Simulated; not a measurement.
# LiLuO₂: infrared lines

LiLuO₂ in the trigonal space group R3̄m; a = 3.250 Å and c = 14.897 Å. Zone-centre modes computed with PBEsol by linear response (a plane-wave cutoff of 420 eV and 9 × 9 × 9 k-points), at the computed lattice constants. Each line is drawn with a width of 12 cm⁻¹, chosen for the plot; the lines are those of transverse modes, and the longitudinal ones of polar modes lie higher.

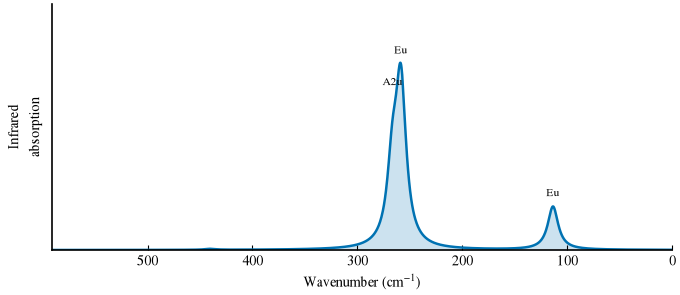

**At which wavenumber is the strongest infrared line?** 258.6 cm⁻¹.

**How many lines does the infrared spectrum show, counting those above 3 % of the strongest?** Three, although there are 9 optical modes at the zone centre.

Whether LiLuO₂ takes this structure at room conditions isn't tested here.

Cost of the run (DFPT phonons, PBEsol, LiLuO2, 4 atoms, k-mesh 9×9×9, cutoff 420 eV): 3 min of wall time on 2 threads of Arm Neoverse V2, shared host.
